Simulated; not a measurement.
## Run report: H₂O, geometry relaxation

System: H₂O.
Method: RKS PBE0-D4/def2-TZVP.

Figures and captions count atoms from 1; the log counts them from 0 in places.

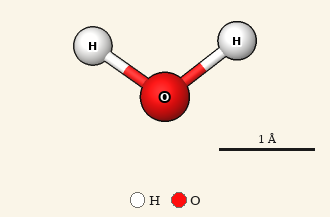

Fig. 1: The input geometry (ball-and-stick view, seen at a tilt). Bond lengths as drawn: H–O 0.96 Å.

**Key numbers**

```tsv
quantity	value
outcome	converged
total energy	−2078.3373 eV
mean-field energy	−2078.3331 eV
dispersion energy	−0.0043 eV
SCF solution under orbital rotations	stable
largest force (length of the vector) at the end	under 0.001 eV/Å
dipole moment	2.07 D
hardware	4 CPU threads, shared host
wall time	0.66 s (CPU time 1.4 s)
peak memory	1.1 GiB
```

**Input**
```yaml
crystal:
  periodic: [false, false, false]
  atoms:
    - {symbol: H, position_ang: [0.889837, 1.793431, 2.305123]}
    - {symbol: O, position_ang: [1.690492, 1.418321, 1.926055]}
    - {symbol: H, position_ang: [1.838669, 1.898573, 1.104248]}
basis:
  gaussian: {orbitals: def2-TZVP}
hamiltonian: {xc: pbe0, dispersion: d4}
relax: {f_tol: 0.005, max_steps: 200}
```

Launched with:
```bash
dft run in.yaml --threads 4 --pin off --events-out ev --progress --plain --max-ram 46080MiB --backend cpu
```

**What the program printed**
```
Functional definition: PBE0
  name "PBE0"
  cite "Adamo & Barone, J. Chem. Phys. 110, 6158 (1999) doi:10.1063/1.478522"
  cite "Perdew, Burke & Ernzerhof, Phys. Rev. Lett. 77, 3865 (1996) doi:10.1103/PhysRevLett.77.3865"
  parent pbe
  parameter a = 0.25
  parameter kappa = 0.804
  parameter beta = 0.06672455060314922
  exchange = (1 - a)*pbe_x(kappa = kappa, mu = beta*pi^2/3) + a*exact_x
  correlation = pbe_c(beta = beta)
239 factors; their error is unknown
mean field evaluation 1: about -2074.4232 eV, gradient 5.0e1 eV
mean field evaluation 2: about -2069.5867 eV, gradient 7.3e1 eV
mean field evaluation 4: about -2078.3286 eV, gradient 1.7e-1 eV
mean field evaluation 8: about -2078.3322 eV, gradient 2.6e-1 eV
mean field -2078.33222057 eV, -76.3773003617 hartree, gradient 1.2e-5 eV, S^2 0.000000; 0 other end points of the search recorded, 0 dependent functions left out
the calculation of the forces begins
reference -2078.33223462 eV, -76.3773008781 hartree; 5, 5 occupied and 38, 38 virtual orbitals, 239 factors
relax step   1: F+E_penalty+E_count = -2078.33648226 eV  Δ(F+E_penalty+E_count) = +0.000e0 eV  max|allowed force component| = 1.898e-1 eV/Å  Δτ_max = 0.0000 Å  (23 SCF iters, accepted)
these checks for a lower state are left out or cut short: starts, cluster_reference, orbital_swaps, neighbouring_geometries, increment
239 factors; their error is unknown
mean field evaluation 16: about -2078.3292 eV, gradient 3.8e-1 eV
mean field -2078.33300554 eV, -76.3773292089 hartree, gradient 1.2e-5 eV, S^2 0.000000; 0 other end points of the search recorded, 0 dependent functions left out
the calculation of the forces begins
reference -2078.33301954 eV, -76.3773297235 hartree; 5, 5 occupied and 38, 38 virtual orbitals, 239 factors
relax step   2: F+E_penalty+E_count = -2078.33726114 eV  Δ(F+E_penalty+E_count) = -7.789e-4 eV  max|allowed force component| = 3.814e-2 eV/Å  Δτ_max = 0.0039 Å  (27 SCF iters, accepted)
these checks for a lower state are left out or cut short: starts, cluster_reference, orbital_swaps, neighbouring_geometries, increment
239 factors; their error is unknown
mean field -2078.33307194 eV, -76.3773316490 hartree, gradient 1.2e-5 eV, S^2 0.000000; 0 other end points of the search recorded, 0 dependent functions left out
the calculation of the forces begins
reference -2078.33308594 eV, -76.3773321634 hartree; 5, 5 occupied and 38, 38 virtual orbitals, 239 factors
relax step   3: F+E_penalty+E_count = -2078.33732673 eV  Δ(F+E_penalty+E_count) = -6.558e-5 eV  max|allowed force component| = 1.324e-2 eV/Å  Δτ_max = 0.0016 Å  (26 SCF iters, accepted)
these checks for a lower state are left out or cut short: starts, cluster_reference, orbital_swaps, neighbouring_geometries, increment
239 factors; their error is unknown
mean field evaluation 32: about -2078.3294 eV, gradient 2.6e-1 eV
mean field -2078.33307681 eV, -76.3773318282 hartree, gradient 1.2e-5 eV, S^2 0.000000; 0 other end points of the search recorded, 0 dependent functions left out
the calculation of the forces begins
reference -2078.33309082 eV, -76.3773323428 hartree; 5, 5 occupied and 38, 38 virtual orbitals, 239 factors
relax step   4: F+E_penalty+E_count = -2078.33733263 eV  Δ(F+E_penalty+E_count) = -5.905e-6 eV  max|allowed force component| = 1.332e-4 eV/Å  Δτ_max = 0.0005 Å  (27 SCF iters, accepted)
```

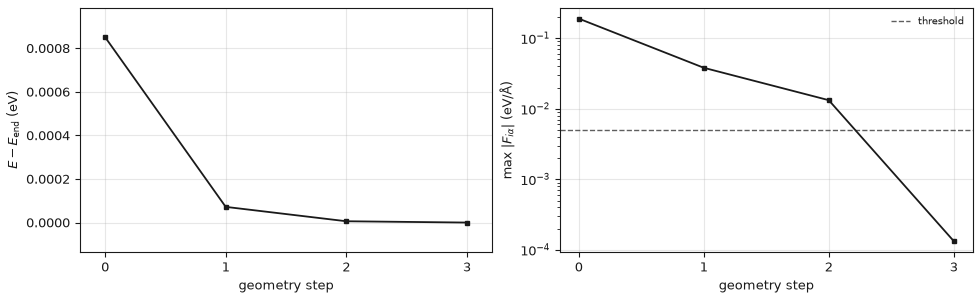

Fig. 2: Progress of the relaxation, step by step (the first geometry is step 0 here and step 1 in the log). After 3 geometry steps the energy has fallen by 0.001 eV. The largest force component goes from 0.19 to 0.00013 eV/Å. The largest moves after the best rigid fit, 0.006 Å, are those of H1 and H3. By element the largest moves are H 0.006 Å, O 0.001 Å. (Atoms are counted from 1 in the order of the input.)

```
239 factors; their error is unknown
mean field -2078.33307681 eV, -76.3773318282 hartree, gradient 1.2e-5 eV, S^2 0.000000; 1 other end points of the search recorded, 0 dependent functions left out
the calculation of the forces begins
reference -2078.33309082 eV, -76.3773323428 hartree; 5, 5 occupied and 38, 38 virtual orbitals, 239 factors
Total energy: -2078.33734664 eV, -76.3774887413 hartree
Atom 0 at     0.892594     1.794439     2.300673 Å, force    -0.000063     0.000017     0.000047 eV/Å
Atom 1 at     1.691569     1.417314     1.926232 Å, force     0.000023    -0.000081     0.000086 eV/Å
Atom 2 at     1.834835     1.898572     1.108521 Å, force     0.000041     0.000064    -0.000133 eV/Å
Dipole moment:    -0.241778     0.316510    -0.163447 e Å
```

**Trajectory as extended XYZ (Å, eV, eV/Å), 4 frames, from step=1 to step=4**
```
3
Properties=species:S:1:pos:R:3:forces:R:3 step=1 energy=-2078.33648
H     0.8898    1.7934    2.3051    0.1144  -0.0204  -0.0995
O     1.6905    1.4183    1.9261   -0.0359   0.0953  -0.0903
H     1.8387    1.8986    1.1042   -0.0785  -0.0749   0.1898
3
Properties=species:S:1:pos:R:3:forces:R:3 step=2 energy=-2078.33726
H     0.8918    1.7939    2.3023    0.0192   0.0048  -0.0280
O     1.6909    1.4181    1.9259    0.0060   0.0025  -0.0102
H     1.8363    1.8983    1.1073   -0.0252  -0.0073   0.0381
3
Properties=species:S:1:pos:R:3:forces:R:3 step=3 energy=-2078.33733
H     0.8925    1.7942    2.3010   -0.0050   0.0062  -0.0028
O     1.6913    1.4177    1.9260    0.0092  -0.0132   0.0078
H     1.8352    1.8984    1.1084   -0.0042   0.0071  -0.0050
3
Properties=species:S:1:pos:R:3:forces:R:3 step=4 energy=-2078.33733
H     0.8926    1.7944    2.3007   -0.0001   0.0000   0.0000
O     1.6916    1.4173    1.9262    0.0000  -0.0001   0.0001
H     1.8348    1.8986    1.1085    0.0000   0.0001  -0.0001
```

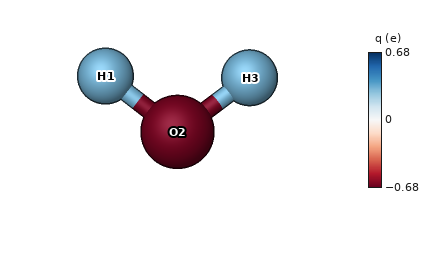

Fig. 3: Mulliken charges, as the colour of each atom (ball-and-stick view, seen on its broad side; atoms are numbered from 1 in the order of the input; Mulliken charges depend strongly on the basis). By element: H +0.32 and O −0.65 e.

Hardware used: 4 threads of AMD EPYC 7R13. The machine was shared, and the program was a development build.
